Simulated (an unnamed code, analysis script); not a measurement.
# Pd: fixed-moment calculation

Palladium (Pd) in the cubic space group Fm3̄m, a = 3.893 Å. The total spin moment was held at a series of values, computed with PBEsol+U in the unnamed code (a plane-wave cutoff of 420 eV and 17 × 17 × 17 k-points), with U = 1 eV on Pd d. The second plot shows the slope dE/dM, which is the magnetic field needed to hold each moment (1 meV/μB is 17.3 T). Energies count from the state without a moment.

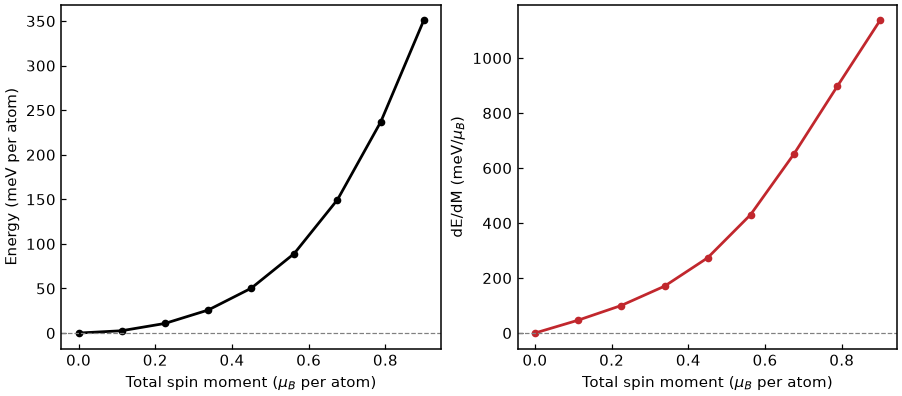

Any uniform moment costs energy: at this level the crystal isn't a ferromagnet. A moment of 0.11 μB per atom costs 2.6 meV and takes a field of about 800 T to hold. Antiferromagnetic orders need runs of their own, so this doesn't tell whether one of them lies lower.

Measured cost of this study's runs, whether or not they are used above (unnamed code, SCF, Pd, 1 atom, k-mesh 17×17×17, cutoff 420 eV), on shared hosts:

| level | hardware | runs | wall time |
| --- | --- | --- | --- |
| PBEsol+U, spin-polarised | 4 threads of Intel Xeon Platinum 8175M at 2.50GHz (Skylake/Cascade Lake) | 1 | 8.4 s |
| PBEsol+U | 1 thread of Intel Xeon Platinum 8175M at 2.50GHz (Skylake/Cascade Lake) | 2 | 2.7 to 3.4 s each |
| PBEsol+U, spin-polarised | 1 thread of Intel Xeon Platinum 8175M at 2.50GHz (Skylake/Cascade Lake) | 12 | 5.1 to 8.6 s each |
